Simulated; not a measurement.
# TiSi₂: X-ray emission and the states behind it

Zhiqinite (TiSi₂), orthorhombic, space group Fddd (No. 70), with a = 4.773 Å, b = 8.236 Å and c = 8.523 Å. A PBE calculation by the program (a plane-wave cutoff of 420 eV and 10 × 10 × 10 k-points); the density of states was taken on 16 × 16 × 16 k-points. Each emission line was made from the density of states around the emitting atom, broadened by 0.5 eV (Gaussian, full width), by the core hole's lifetime and by 0.03 eV more for each eV of depth, for the lifetime of the hole that is left in the band, without transition matrix elements; energies count from the Fermi level, not from the core level.

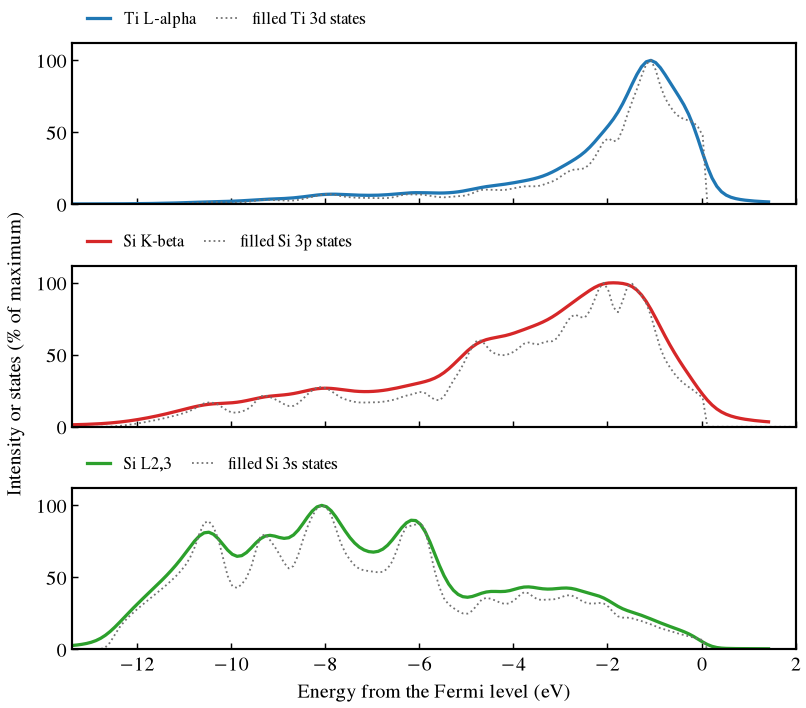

Maxima of at least 15 % of a line's height: Ti L-alpha at −1.1 eV; Si K-beta at −8.0 eV (27 %) and −1.9 eV (100 %). Each line shows only some of the states around its own atom: Ti L-alpha the d states of Ti; Si K-beta the p states of Si; Si L2,3 the s and d states of Si (this run's projection holds Si 3s alone).

Measured cost: 41 s on 4 threads of Intel Xeon at 2.50GHz (Skylake/Cascade Lake), shared host (SCF and DOS, PBE, TiSi2, 6 atoms, k-mesh 10×10×10, cutoff 420 eV, dense mesh 16×16×16).
